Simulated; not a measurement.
# Lattice vibrations of SrTl along high-symmetry lines

SrTl (space group Pm3̄m, No. 221), a = 3.948 Å. Frequencies computed with LDA from force constants that density-functional perturbation theory gave on 3 × 3 × 3 wavevectors, at the computed lattice constants. The density of states is smoothed a little.

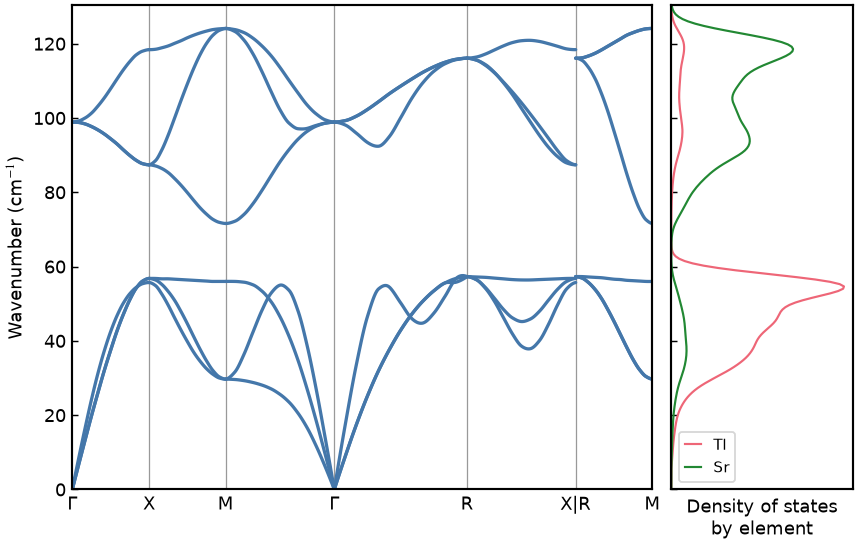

With two atoms in the primitive cell there are six branches, three of them acoustic. The highest frequency on these lines is 124 cm⁻¹, at M. Between 57.3 and 71.6 cm⁻¹ there are no modes; this gap parts the acoustic from the optical branches on these lines. Half of the modes lie below 57.0 cm⁻¹, and the density of states is highest near 55.0 cm⁻¹. The slopes of the acoustic branches next to Γ give speeds of sound towards X of 1.9 km/s for the two transverse waves and 2.4 km/s for the longitudinal one. The zero-point energy comes to 13.9 meV per atom.

```
point               frequencies (cm⁻¹)
    Γ              0.0 (3×), 98.9 (3×)
    X  55.7, 56.8 (2×), 87.4 (2×), 118
    M  29.7 (2×), 56.0, 71.6, 124 (2×)
    R              57.3 (3×), 116 (3×)
```

The run (DFPT phonons, LDA, SrTl, 2 atoms, k-mesh 12×12×12, cutoff 420 eV, q-mesh 3×3×3) took 91 s on 2 threads of AMD EPYC 9R45 (Zen 5), shared host.
